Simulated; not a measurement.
# Fermi surface of EuBi3 (R-3m)

```
Eu Bi
1.0
     3.53886    2.04316    2.88003
    -3.53886    2.04316    2.88003
     0.00000   -4.08633    2.88003
Eu Bi
1 3
Direct
  0.00000 0.00000 0.00000
  0.00000 0.50000 0.50000
  0.50000 0.50000 0.00000
  0.50000 0.00000 0.50000
```

Theory: DFT LDA, scalar-relativistic, plane waves, PAW; levels and slopes on a dense k mesh at the converged density. Collinear spin polarisation. The levels come from a k mesh of 18×18×18 points. Unrelaxed database geometry (residual pressure −4 GPa). The cell comes from a database of computed structures, not from a measurement.

### 1. The sheets

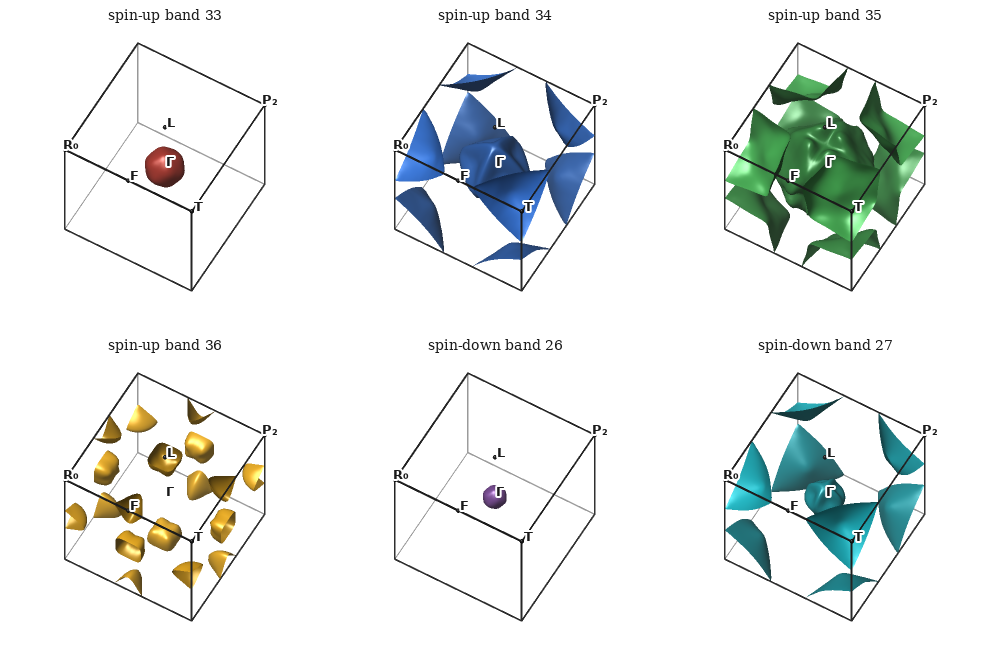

Fermi surface of this crystal. Each panel holds one band. The brighter face of a sheet looks towards empty states. Only the first six of 8 bands are drawn.

Summarise the topology of this Fermi surface.

Answer. Eight bands cross the Fermi level; this is a three-dimensional metal.

Spin-up band 33: one hole pocket centred at Γ (1.0 % of the zone).
Spin-up band 34: one hole pocket centred at T (15 % of the zone) and one hole pocket centred at Γ (3.9 % of the zone).
Spin-up band 35: one hole pocket centred at T (28 % of the zone) and one hole pocket centred at Γ (14 % of the zone).
Spin-up band 36: three electron pockets centred at F (each 0.77 % of the zone) and three electron pockets centred at L (each 0.71 % of the zone).
Spin-down band 26: one hole pocket centred at Γ (0.22 % of the zone).
Spin-down band 27: one hole pocket centred at T (13 % of the zone) and one hole pocket centred at Γ (0.81 % of the zone).
A pocket cut by a face of the zone is counted once with the part on the opposite face.

### 2. The two spins

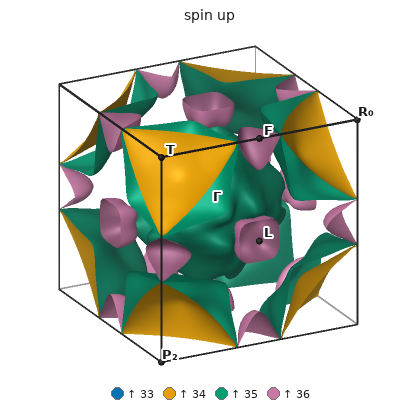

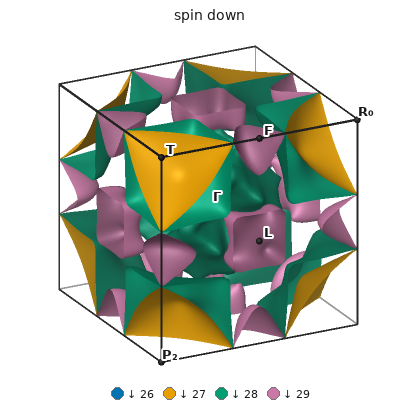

Spin-resolved Fermi surfaces of this crystal; the net moment is 6.9 μB per cell, and spin up is the majority channel.

What is the spin polarisation of the states at the Fermi level?

Answer. Spin up has four and spin down four bands crossing, with 1.4 and 0.91 states/eV per cell, so (N↑ − N↓)/(N↑ + N↓) = 0.20.

### 3. Cuts and bands

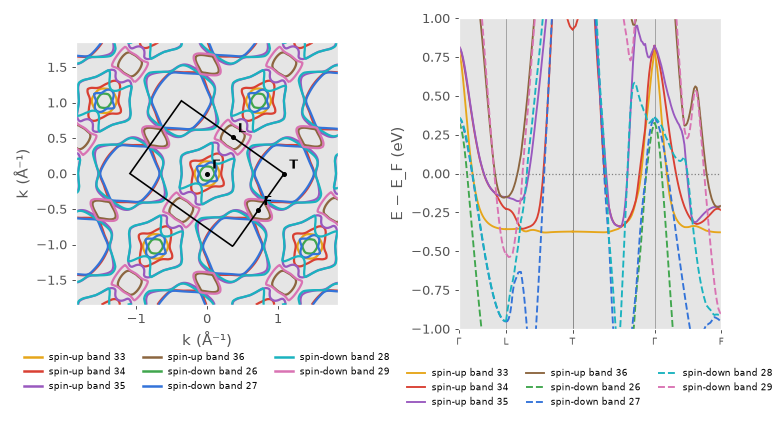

This crystal: cut through the Fermi surface in the plane through Γ, T and L, and the bands that cross the Fermi level.

For each band, read its level at the labelled points (eV from the Fermi level).

Answer.
```json
{"band": "spin-up band 33", "Γ": "+0.79", "T": "−0.37", "L": "−0.36", "F": "−0.38"}
{"band": "spin-up band 34", "Γ": "+0.82", "T": "+0.93", "L": "−0.23", "F": "−0.23"}
{"band": "spin-up band 35", "Γ": "+0.82", "T": "above", "L": "−0.15", "F": "−0.21"}
{"band": "spin-up band 36", "Γ": "above", "T": "above", "L": "−0.15", "F": "−0.21"}
{"band": "spin-down band 26", "Γ": "+0.33", "T": "below", "L": "below", "F": "below"}
{"band": "spin-down band 27", "Γ": "+0.36", "T": "above", "L": "−0.95", "F": "−0.95"}
{"band": "spin-down band 28", "Γ": "+0.36", "T": "above", "L": "−0.95", "F": "−0.91"}
{"band": "spin-down band 29", "Γ": "above", "T": "above", "L": "−0.52", "F": "−0.91"}
```

Negative values are filled states; "above" and "below" lie outside the plotted window.

### 4. Speeds

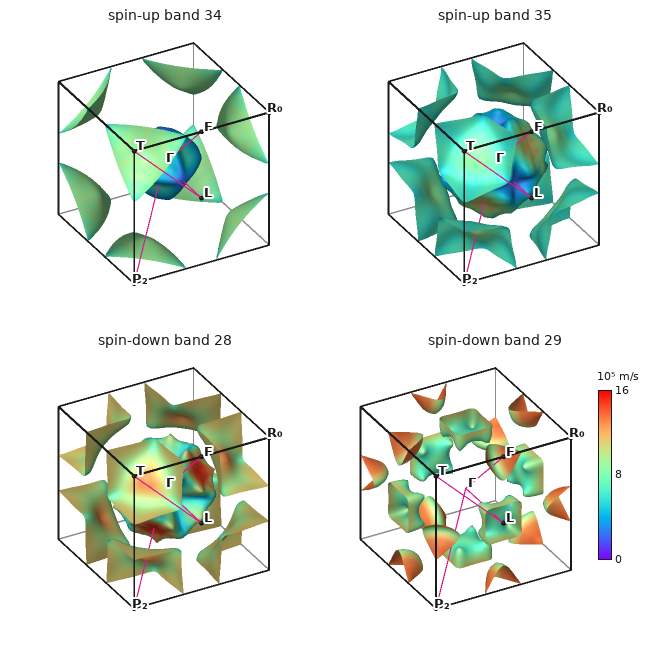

Fermi surface of this crystal (the four sheets of greatest area among eight bands), coloured by the Fermi speed.

How fast are the electrons on each sheet?

Answer. Spin-up band 34: 2.9 to 9.7 × 10⁵ m/s over most of the sheet, 6.5 × 10⁵ m/s on average over states. Spin-up band 35: 3.2 to 11 × 10⁵ m/s over most of the sheet, 6.2 × 10⁵ m/s on average over states. Spin-down band 28: 5.0 to 14 × 10⁵ m/s over most of the sheet, 9.2 × 10⁵ m/s on average over states. Spin-down band 29: 6.7 to 14 × 10⁵ m/s over most of the sheet, 9.5 × 10⁵ m/s on average over states.

Which of these bands adds most to the density of states at the Fermi level?

Answer. Spin-up band 35, with 0.69 of 2.3 states/eV per cell.

### 5. Weight on the atoms

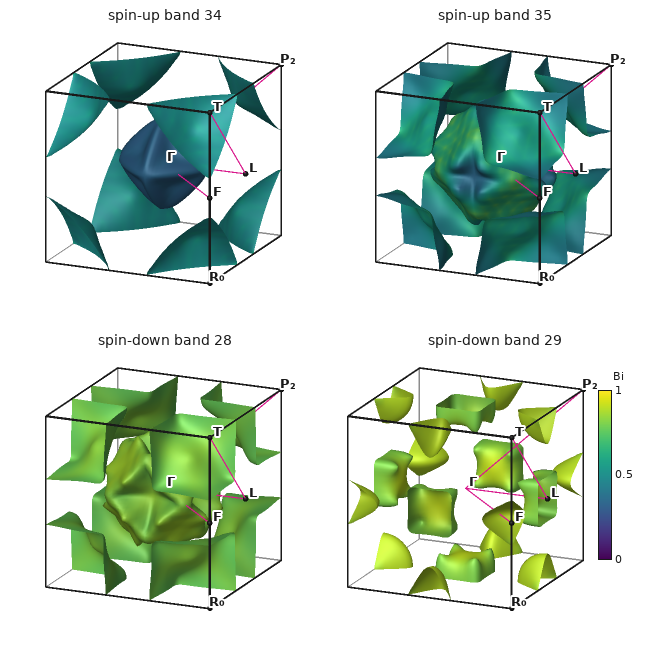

Fermi surface of this crystal (the four sheets of greatest area among eight bands), coloured by the weight of the states on Bi (Voronoi cells).

On which elements do the states at the Fermi level lie?

Answer. Spin-up band 34: Eu (58 %) and Bi (42 %). Spin-up band 35: Bi (53 %) and Eu (47 %). Spin-down band 28: Bi (82 %) and Eu (18 %). Spin-down band 29: Bi (86 %) and Eu (14 %).

The f electrons are treated as band states by a semilocal functional, which places them too near the Fermi level in most such compounds. The run ends with a net moment of 6.9 μB a cell, the order reached from its starting moments, not necessarily the lowest. Spin-orbit coupling is left out; with Eu and Bi it can split, shift or remove sheets. Necks and pockets thinner than about two mesh steps aren't resolved, so separate pockets may in truth be joined.

The run (self-consistency and the dense mesh) took 16 min on 1 thread of Arm Neoverse N1, with other jobs on the host, peak memory 2.2 GiB.
